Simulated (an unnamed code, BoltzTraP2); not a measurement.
# Band extrema and thermoelectric coefficients of MoSe2

Aim: where do the bands of MoSe2 have their extrema, how heavy are electrons and holes, and what Seebeck coefficient follows?

Calculated with the unnamed code; DFT PBE, scalar-relativistic, plane waves, PAW.

The experiments to compare with:

“Raman Scattering with infrared excitation resonant with MoSe2 indirect band gap” (2022, arxiv:2208.02505) reports for MoSe2, 2H, by FTIR transmission, Tauc procedure (commercial single crystal, 300 K): band gap (indirect gap from Tauc analysis of absorbance) 1.16 ± 0.02 eV [Tauc extrapolation of absorbance; indirect phonon-assisted edge, differs from the PL …].

The database entry behind the starting cell has ideal inner coordinates that were not refined, so it need not match the best structure at ambient conditions.

## Step 1: Starting point

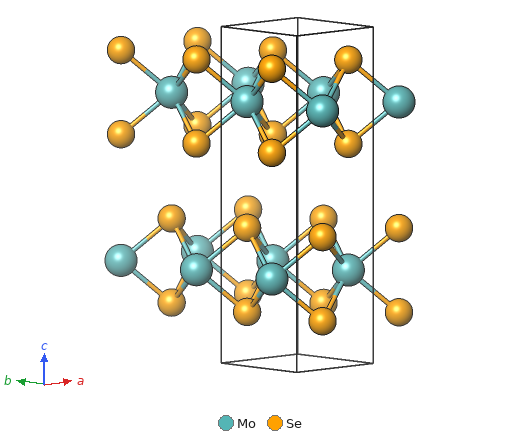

The cell as given, from a free direction (molybdenum teal, selenium orange). 2×3×1 cells are drawn.

Structure file:

```cif
data_structure
_symmetry_space_group_name_H-M 'P 1'
_symmetry_Int_Tables_number 1
_cell_length_a 3.2880
_cell_length_b 3.2880
_cell_length_c 12.9000
_cell_angle_alpha 90.000
_cell_angle_beta 90.000
_cell_angle_gamma 120.000
_cell_volume 120.78
loop_
_atom_site_label
_atom_site_type_symbol
_atom_site_fract_x
_atom_site_fract_y
_atom_site_fract_z
_atom_site_occupancy
Mo1 Mo 0.33333 0.66667 0.25000 1
Mo2 Mo 0.66667 0.33333 0.75000 1
Se3 Se 0.33333 0.66667 0.62500 1
Se4 Se 0.66667 0.33333 0.12500 1
Se5 Se 0.33333 0.66667 0.87500 1
Se6 Se 0.66667 0.33333 0.37500 1
```

## Step 2: A first look on a coarse mesh

A coarse mesh with broad smearing shows cheaply whether there is a gap and how far the cell is from rest. The later settings follow from it.

Input file input.yaml:

```yaml
crystal:
  lattice:
    - [3.288, 0.0, 0.0]
    - [-1.644, 2.847492, 0.0]
    - [0.0, 0.0, 12.9]
  atoms:
    - { symbol: Mo, position: [0.333333, 0.666667, 0.25] }
    - { symbol: Mo, position: [0.666667, 0.333333, 0.75] }
    - { symbol: Se, position: [0.333333, 0.666667, 0.625] }
    - { symbol: Se, position: [0.666667, 0.333333, 0.125] }
    - { symbol: Se, position: [0.333333, 0.666667, 0.875] }
    - { symbol: Se, position: [0.666667, 0.333333, 0.375] }
kpoints:
  mp_grid: { grid: [6, 6, 2] }
hamiltonian:
  xc: pbe
scf:
  occupations: { method: gaussian, width: 0.05 }
output:
  forces: true
  stress: true
  eigenvalues: true
```

The run is started by

```
$ dft run input.yaml --threads 4 --pin off --max-ram 9216MiB --backend cpu --events-out ev --progress --plain --runs-dir out
```

Numbers of over 12 decimals in the logs are rounded to 6 here.

The log of the run:

```text
Warning: the atoms were moved onto the symmetric positions of the space group found under crystal.symmetry.tolerance 1.0e-5 (fractional; no operation is sought that the atoms, as they stand in a round, miss by more than twice it, and no atom is moved by as much as it), and the run uses the moved positions. Before a round's move an operation carried an atom to 3.29e-6 Å from where it should land, the largest such dist [...]
Engine: dft, aarch64-unknown-linux-gnu
Pseudopotentials: kind: paw
Pseudopotential: Mo, paw, valence charge 14, recommended cutoff 420 eV (normal), Mo.paw
Pseudopotential: Se, paw, valence charge 16, recommended cutoff 420 eV (normal), Se.paw
Functional definition: PBE
  parameter kappa = 0.804
  parameter beta = 0.066725
  exchange = pbe_x(kappa = kappa, mu = beta*pi^2/3)
  correlation = pbe_c(beta = beta)
Crystal: 6 atoms, lattice volume = 120.777 Å³
Basis set: ecut = 420 eV, 2395 PW (Γ), exchange–correlation on 48×48×180 points (8 copies of the dense FFT grid, shifted against one another)
Bands: 56, of which v1, the nominal top of the filled ones, is band 46 counted from 1 (45 counted from 0)
Symmetry: 24 space group operations
Space group: P63/mmc (ITA 194), of the structure as read, at distance tolerance 4.9e-5 Å
k-points: 14 of 72
Non-local potential: Mo, projectors of the file, l = 0: 3, l = 1: 2, l = 2: 2, l = 3: 1
Non-local potential: Se, projectors of the file, l = 0: 2, l = 1: 2, l = 2: 3, l = 3: 1
PAW form: soft (Blöchl's): semilocal exchange-correlation on the pseudo side does not see the compensation charge
PAW one-centre angular grid: Mo, 590 points (default); XC on 64 Gauss nodes
PAW one-centre angular grid: Se, 590 points (default); XC on 64 Gauss nodes
Initial density: superposition of atomic densities (neutral atoms: chi_scale 0, normalization atom), corrected by the library's trained network
Initial wavefunctions: pseudopotential atomic-orbital guess
Functional: x = pbe(κ = 0.804, μ = 0.219515), c = pbe(β = 0.066725)
SCF iter   1: F=—  HF=-31792.205792 eV  |F-HF|=—  |Δ(HF+E_count)|=         —  Δρ=4.87e-3  dr2=7.64e-3  ethr=1.77e-3  ⟨swp⟩=6.4  Hψ=2758  notcnv=0
preconditioner: auto → Resta (q_TF=auto, 2.607 Å⁻¹)  ε∞=6.3  [insulator: Δε(μ)=0.895 eV  Ē_g=8.802 eV  σ=0.050 eV  W_gap=1.00  n_scr=40 (ndim 8)  ℏωp=20.3 eV  f_vac=0.059  D(μ)=0.00/eV (n_scr^D=0)  ε∞_Penn≈6.3]
SCF iter   2: F=—  HF=-31792.214765 eV  |F-HF|=—  |Δ(HF+E_count)|=   8.97e-3  Δρ=2.81e-3  dr2=2.39e-3  ethr=8.30e-6  ⟨swp⟩=2.0  Hψ=1212  notcnv=0  defer=7
SCF iter   3: F=—  HF=-31792.218833 eV  |F-HF|=—  |Δ(HF+E_count)|=   4.07e-3  Δρ=9.54e-4  dr2=1.70e-3  ethr=2.59e-6  ⟨swp⟩=2.1  Hψ=1098  notcnv=0  defer=2
automatic band count: iteration 3 solves 55 bands in place of 56: the levels show a gap, and the empty bands left out lie too high to hold charge; the band table lists the bands solved (type scf.n_extra_bands for more)
SCF iter   4: F=—  HF=-31792.218829 eV  |F-HF|=—  |Δ(HF+E_count)|=   4.53e-6  Δρ=1.09e-4  dr2=8.76e-6  ethr=1.84e-6  ⟨swp⟩=2.2  Hψ=961  notcnv=0  defer=2
SCF iter   5: F=—  HF=-31792.218817 eV  |F-HF|=—  |Δ(HF+E_count)|=   1.15e-5  Δρ=3.53e-5  dr2=1.66e-6  ethr=9.52e-9  ⟨swp⟩=2.1  Hψ=1360  notcnv=0  defer=2
SCF iter   6: F=—  HF=-31792.218819 eV  |F-HF|=—  |Δ(HF+E_count)|=   1.32e-6  Δρ=9.39e-6  dr2=2.99e-7  ethr=1.81e-9  ⟨swp⟩=2.0  Hψ=986  notcnv=0  defer=2
SCF iter   7: F=-31792.218819 eV  HF=-31792.218819 eV  |F-HF|=1.25e-9  |Δ(HF+E_count)|=   1.05e-7  Δρ=3.20e-6  dr2=2.24e-8  ethr=1.09e-10  ⟨swp⟩=7.9  Hψ=2939  notcnv=0
SCF 1 converged in 7 iterations: F = -31792.218819 eV  dr2 = 2.24e-8
  greatest PAW one-centre occupation: 1.000 electrons in one spin orbital (limit 2), on the Se atom at site 4 (counted from 0), in its partial waves of l = 2
SCF converged after 7 iterations
Free energy (F): -31792.218819 eV
Harris-Foulkes:  -31792.218819 eV  (|F-HF|=1.25e-9)
Internal energy: -31792.218819 eV  (E = F + TS)
E sigma→0 (E₀):  -31792.218819 eV
Fermi energy:    13.027316 eV
--- Per-component energies (eV) ---
  E_band       = -1628.652389
  E_kinetic    = 1365.639779
  E_local      = -12145.304317  (includes V_loc(G=0)·N_el)
  E_nonlocal   = -2095.754344
  E_hartree    = 5758.059086
  E_xc         = -788.293631
  E_vxc        = -856.828497  (∫ρ·V_xc dr)
  E_paw        = -14048.197127  (= ΣΔE_a)
  E_vpaw       = 587.484025  (= ΣTr[D̂ρ^β])
  E_aug_tail   = -0.002290  (compensation charges beyond the density's cutoff)
  E_ewald      = -9838.365973
  E_smearing   = -0.000000  (= −TS)
  E_closure    = 0.000000  (closes the sum)
  Σ components = -31792.218819   (vs F -31792.218819, Δ=0.00e0)
--- Forces (eV/Å), atoms counted from 1 ---
  atom   1  Mo    -0.00000000    -0.00000000     0.00000000
  atom   2  Mo     0.00000000     0.00000000    -0.00000000
  atom   3  Se    -0.00000000     0.00000000    -1.10840786
  atom   4  Se    -0.00000000    -0.00000000    -1.10840786
  atom   5  Se     0.00000000     0.00000000     1.10840786
  atom   6  Se     0.00000000    -0.00000000     1.10840786
  max |Σ_I F_I| component: 4.63e-18 eV/Å
--- Stress (GPa, compression-positive) ---
        6.215417      -0.000000       0.000000
       -0.000000       6.215417       0.000000
        0.000000       0.000000      11.661129
  P = ⅓ Tr σ = 8.0307 GPa (80.307 kbar)
--- Band table (eV; the first three rows and the last of 14) ---
  k-point 0: bands = [... 42 lower, 10.7567, 11.5052, 11.7086, 12.5863, 14.9949, 14.9949, 15.0456, 15.0456, ... 5 higher]
  k-point 1: bands = [... 42 lower, 10.7373, 10.7373, 12.3905, 12.3905, 15.0122, 15.0122, 15.0122, 15.0122, ... 5 higher]
  k-point 2: bands = [... 42 lower, 10.7810, 11.4746, 11.7415, 11.9035, 14.1867, 14.4440, 14.7269, 14.7677, ... 5 higher]
  k-point 13: bands = [... 42 lower, 9.9790, 9.9790, 12.0029, 12.0029, 13.4761, 13.4761, 14.7969, 14.7969, ... 5 higher]
```

Wall time 4.2 s (4 threads of Arm Neoverse V2, shared host); peak memory 0.56 GiB; 4.9 s of CPU time.

A gap read on the k-mesh alone can miss the band edges.

This step gave:

```yaml
free_energy: -31792.2188 eV
pressure: 8.031 GPa
energy_per_atom: -5298.7031 eV
volume_per_atom: 20.13 Å³
vbm_k: 0, 0, 0
cbm_k: 0.3333, 0.3333, 0
gap_on_the_ground_state_mesh: 0.8880 eV
direct_gap_on_the_ground_state_mesh: 1.375 eV
```

Force by atom:

| atom | x (eV/Å) | y (eV/Å) | z (eV/Å) | size |
| --- | --- | --- | --- | --- |
| Mo1 | 0.00 | 0.00 | 0.00 | 0.00 |
| Mo2 | 0.00 | 0.00 | 0.00 | 0.00 |
| Se3 | 0.00 | 0.00 | -1.11 | 1.11 |
| Se4 | 0.00 | 0.00 | -1.11 | 1.11 |
| Se5 | 0.00 | 0.00 | 1.11 | 1.11 |
| Se6 | 0.00 | 0.00 | 1.11 | 1.11 |

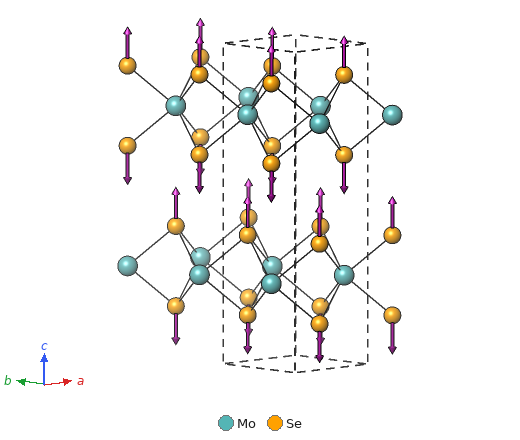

Force as arrows, the longest 1.11 eV/Å. 2×3×1 cells are drawn.

The cell starts compressed (8.0 GPa), and the mesh shows a gap of 0.89 eV.

## Step 3: Run at the given cell

The cell keeps its given size, so that the results do not carry the functional's error in volume. The ions relax in it.

input.yaml, the sections that differ from step 2:

```yaml
kpoints:
  mp_grid: { grid: [9, 9, 2] }
scf:
  occupations: { method: gaussian, width: 0.02 }
output:
  forces: true
  stress: true
  eigenvalues: true
  populations: true
relax:
  adjacent_minimum: "off"
  f_tol: 0.001
  max_steps: 60
# crystal, hamiltonian: as in step 2
```

The log of the run:

```text
[...]
Warning: output.stress: scf.convergence.dr2_threshold = 1e-9 eV (the default of a walk held to its f_tol) is looser than the 6e-10 eV advised for a printed stress (1e-10 eV for each atom of the cell: 6). What an SCF threshold leaves in a stress goes as its square root, and in the free energy as the threshold itself, and one threshold admits the most on a small cell: [figures from the program's tests cut] Every solve  [...]
[...]
Crystal: 6 atoms, lattice volume = 120.777 Å³
Basis set: ecut = 420 eV, 2395 PW (Γ), exchange–correlation on 48×48×180 points (8 copies of the dense FFT grid, shifted against one another)
Bands: 56, of which v1, the nominal top of the filled ones, is band 46 counted from 1 (45 counted from 0)
Symmetry: 24 space group operations
[...]
k-points: 24 of 162
[...]
SCF iter   1: F=—  HF=-31792.206216 eV  |F-HF|=—  |Δ(HF+E_count)|=         —  Δρ=4.89e-3  dr2=7.76e-3  ethr=1.77e-3  ⟨swp⟩=6.5  Hψ=4771  notcnv=0  defer=1
[...]
SCF iter   7: F=-31792.219289 eV  HF=-31792.219289 eV  |F-HF|=5.55e-9  |Δ(HF+E_count)|=   1.00e-7  Δρ=2.56e-6  dr2=1.33e-8  ethr=1.09e-10  ⟨swp⟩=8.5  Hψ=5279  notcnv=0
SCF 1 converged in 7 iterations: F = -31792.219289 eV  dr2 = 1.33e-8
[...]
relax step   1: F+E_penalty+E_count = -31792.21928921 eV  Δ(F+E_penalty+E_count) = +0.000e0 eV  max|allowed force component| = 1.102e0 eV/Å  Δτ_max = 0.0000 Å  (7 SCF iters, dr2 threshold 1.00e-7 eV, accepted)
[...]
iter 1 solved again at ethr=1.05e-4 eV; its pass at ethr=3.10e-3 eV (dr2=9.67e-2 eV) is discarded
[...]
SCF iter   6: F=-31792.224452 eV  HF=-31792.224450 eV  |F-HF|=2.45e-6  |Δ(HF+E_count)|=   3.06e-5  Δρ=7.42e-5  dr2=1.30e-5  ethr=6.75e-8  ⟨swp⟩=6.0  Hψ=5520  notcnv=0
SCF 2 converged in 6 iterations: F = -31792.224452 eV  dr2 = 1.30e-5
[...]
relax step   2: F+E_penalty+E_count = -31792.22445206 eV  Δ(F+E_penalty+E_count) = -5.163e-3 eV  max|allowed force component| = 9.757e-1 eV/Å  Δτ_max = 0.1222 Å  (6 SCF iters, dr2 threshold 7.60e-5 eV, accepted)
SCF iter   1: F=—  HF=-31792.354929 eV  |F-HF|=—  |Δ(HF+E_count)|=         —  Δρ=4.61e-3  dr2=2.28e-2  ethr=2.64e-4  ⟨swp⟩=4.0  Hψ=2826  notcnv=0  defer=48
[...]
SCF iter   5: F=-31792.348665 eV  HF=-31792.348673 eV  |F-HF|=8.31e-6  |Δ(HF+E_count)|=   2.16e-7  Δρ=9.03e-5  dr2=1.29e-5  ethr=6.47e-8  ⟨swp⟩=8.8  Hψ=6340  notcnv=0
SCF 3 converged in 5 iterations: F = -31792.348665 eV  dr2 = 1.29e-5
relax step   3: F+E_penalty+E_count = -31792.34866476 eV  Δ(F+E_penalty+E_count) = -1.242e-1 eV  max|allowed force component| = 8.808e-3 eV/Å  Δτ_max = 0.0615 Å  (5 SCF iters, dr2 threshold 5.95e-5 eV, accepted)
[...]
relax step   4: F+E_penalty+E_count = -31792.34867199 eV  Δ(F+E_penalty+E_count) = -7.227e-6 eV  max|allowed force component| = 8.941e-3 eV/Å  Δτ_max = 0.0000 Å  (7 SCF iters, accepted)
[...]
relax step   5: F+E_penalty+E_count = -31792.34868138 eV  Δ(F+E_penalty+E_count) = -9.396e-6 eV  max|allowed force component| = 3.938e-4 eV/Å  Δτ_max = 0.0005 Å  (5 SCF iters, dr2 threshold 5.00e-9 eV, accepted)
[...]
SCF iter   2: F=-31792.348681 eV  HF=-31792.348681 eV  |F-HF|=1.82e-10  |Δ(HF+E_count)|=   3.94e-5  Δρ=5.63e-7  dr2=7.68e-10  ethr=1.09e-12  ⟨swp⟩=2.9  Hψ=5297  notcnv=0
SCF 6 converged in 2 iterations: F = -31792.348681 eV  dr2 = 7.68e-10
relax step   6: F+E_penalty+E_count = -31792.34868138 eV  Δ(F+E_penalty+E_count) = -2.983e-10 eV  max|allowed force component| = 3.944e-4 eV/Å  Δτ_max = 0.0000 Å  (2 SCF iters, accepted)
SCF converged after 2 iterations
Free energy (F): -31792.348681 eV
[...]
Internal energy: -31792.348681 eV  (E = F + TS)
E sigma→0 (E₀):  -31792.348681 eV
Fermi energy:    12.917181 eV
[...]
--- Forces (eV/Å), atoms counted from 1 ---
  atom   1  Mo    -0.00000000     0.00000000    -0.00000000
  atom   2  Mo     0.00000000    -0.00000000     0.00000000
  atom   3  Se    -0.00000000     0.00000000     0.00039442
  atom   4  Se     0.00000000    -0.00000000     0.00039442
  atom   5  Se    -0.00000000     0.00000000    -0.00039442
  atom   6  Se     0.00000000    -0.00000000    -0.00039442
  max |Σ_I F_I| component: 8.10e-18 eV/Å
--- Stress (GPa, compression-positive) ---
        2.906506       0.000000       0.000000
        0.000000       2.906506       0.000000
        0.000000       0.000000       2.977043
  P = ⅓ Tr σ = 2.9300 GPa (29.300 kbar)
--- Band table (eV; the first three rows and the last of 24) ---
  k-point 0: bands = [... 42 lower, 11.0020, 11.3533, 11.6987, 12.4607, 14.9480, 14.9480, 15.0222, 15.0222, ... 6 higher]
  k-point 1: bands = [... 42 lower, 10.9765, 10.9765, 12.2859, 12.2859, 14.9656, 14.9656, 14.9656, 14.9656, ... 6 higher]
  k-point 2: bands = [... 42 lower, 10.9672, 11.3881, 11.8586, 12.1705, 14.5484, 14.5940, 14.6999, 14.7902, ... 6 higher]
  k-point 23: bands = [... 42 lower, 9.8917, 9.8917, 12.0718, 12.0718, 13.6395, 13.6395, 14.5733, 14.5733, ... 6 higher]
--- Relaxed structure (6 steps of the walk, 6 accepted, 0 SCFs on fresh bases) ---
  F+E_penalty+E_count = -31792.34868138 eV   max|allowed force component| = 3.944e-4 eV/Å
  atoms:
    - { symbol: Mo, position: [0.333333, 0.666667, 0.25] }
    - { symbol: Mo, position: [0.666667, 0.333333, 0.75] }
    - { symbol: Se, position: [0.333333, 0.666667, 0.620334] }
    - { symbol: Se, position: [0.666667, 0.333333, 0.120334] }
    - { symbol: Se, position: [0.333333, 0.666667, 0.879666] }
    - { symbol: Se, position: [0.666667, 0.333333, 0.379666] }
--- Löwdin populations: 6 sites ---
  site symbol       q [e]
     0     Mo     13.7648
     1     Mo     13.7648
     2     Se     16.0339
     3     Se     16.0339
     4     Se     16.0339
     5     Se     16.0339
  spilling = 0.003638 (of n_electrons = 92.000000)
```

It took 10 s on 4 threads; peak memory 0.62 GiB; 40 s of CPU time.

Relaxation path:

| step | energy less that of the first step (eV) | largest force component (eV/Å) |
| --- | --- | --- |
| 1 | 0.0000 | 1.1024 |
| 2 | -0.0052 | 0.9757 |
| 3 | -0.1294 | 0.0088 |
| 4 | -0.1294 | 0.0089 |
| 5 | -0.1294 | 0.0004 |
| 6 | -0.1294 | 0.0004 |

Forces are held to the 24 operations that the run works with; a distortion that breaks them can't arise in this run.

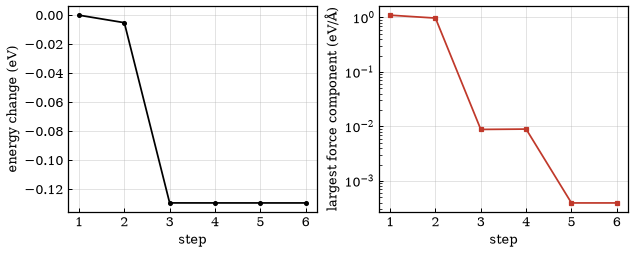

Energy and largest force along the relaxation.

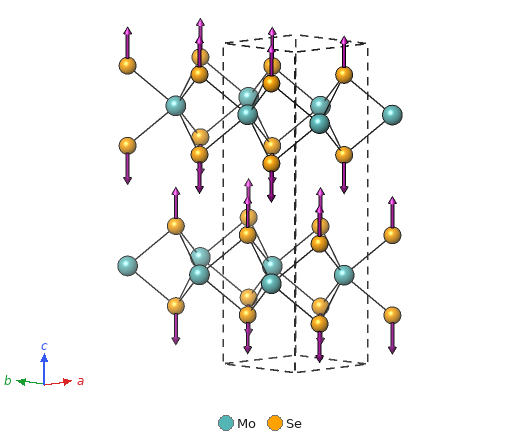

Displacements in the relaxation, exaggerated; the longest in the cell stands for 0.06 Å. 2×3×1 cells are drawn.

The atoms that moved most (Å):

| atom | dx | dy | dz | length |
| --- | --- | --- | --- | --- |
| Se5 | 0.000 | 0.000 | 0.060 | 0.060 |
| Se3 | 0.000 | 0.000 | -0.060 | 0.060 |
| Se4 | 0.000 | 0.000 | -0.060 | 0.060 |
| Se6 | 0.000 | 0.000 | 0.060 | 0.060 |

This step gave:

| Quantity | Value |
| --- | --- |
| free energy | -31792.3487 eV |
| pressure | 2.930 GPa |
| energy per atom | -5298.7248 eV |
| CBM k | 0.1111, 0.2222, 0 |
| gap on the ground-state mesh | 0.9140 eV |
| direct gap on the ground-state mesh | 1.442 eV |

The relaxation ends 22 meV an atom lower, with a largest force component of 3.9e-4 eV/Å.

(Continued in part 2 of 3.)

[Launcher and loader lines and one remark on files are left out of these logs.]

[Logs are printed without paths, hosts, clocks, repeated set-up lines and the standing remarks that a program may print on its own settings, such as how far it seeks lower states.]

[Hosts, paths, dates, database ids (printed as entryN), source tags and the programs' standing remarks are cut or masked in the printed files.]
